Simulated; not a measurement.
# Magnetic order in a calculation of Cr₂CdSe₄

Cr₂CdSe₄ in the cubic space group Fd3̄m. Collinear spins, PBEsol+U. Arrows show the moments; their direction in space is only a way to draw them. Other atoms are drawn small. Thin lines mark a cell that repeats in the calculation.

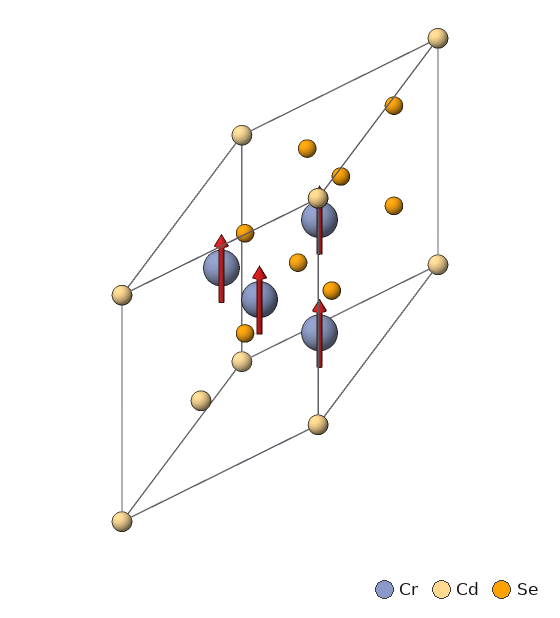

The Cr atoms carry 3.15 μB each, as the program attributes them to the atoms. Weaker moments, up to 0.19 μB on Se, have no arrow. All Cr moments point the same way: the order is ferromagnetic. One run doesn't tell whether another order has a lower energy.

Measured cost: 46 s on 4 threads of Arm Neoverse V2, shared host (SCF, PBEsol+U, spin-polarised, Cr2CdSe4, 14 atoms, k-mesh 6×6×6, cutoff 420 eV).
